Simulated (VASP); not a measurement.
# Electronic density of states of NbAs₂

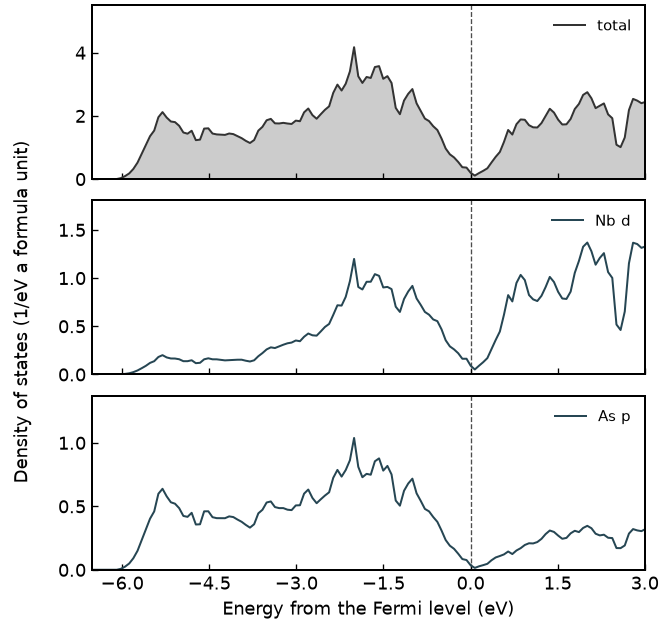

NbAs₂ in the monoclinic space group C2/m, a = 9.423 Å, b = 3.395 Å, c = 7.827 Å and β = 119.5°. Calculated in VASP with the optB86b-vdW functional (11 × 11 × 11 k-points). The cell was relaxed with optB86b-vdW. Zero is the Fermi level.

The density of states at the Fermi level is 0.19 per eV and formula unit. That is little: over the 2 eV below, the mean is 2.1, so the Fermi level sits in a dip. The filled states reach without a break from zero down to about −6.0 eV and hold 11 electrons a formula unit. The uppermost eV alone is a mix of Nb d (35 %) and As p (25 %). The run's other 12 electrons a formula unit lie deeper. Shares are parts of the total, and like the curves by orbital they count only what lies inside spheres round the atoms. Spin–orbit coupling isn't included.

Measured cost: 2.6 min on 4 MPI ranks of AMD EPYC 9R45 (Zen 5), shared host (VASP, SCF and DOS, optB86b-vdW, NbAs2, 6 atoms, k-mesh 11×11×11, cutoff 400 eV).
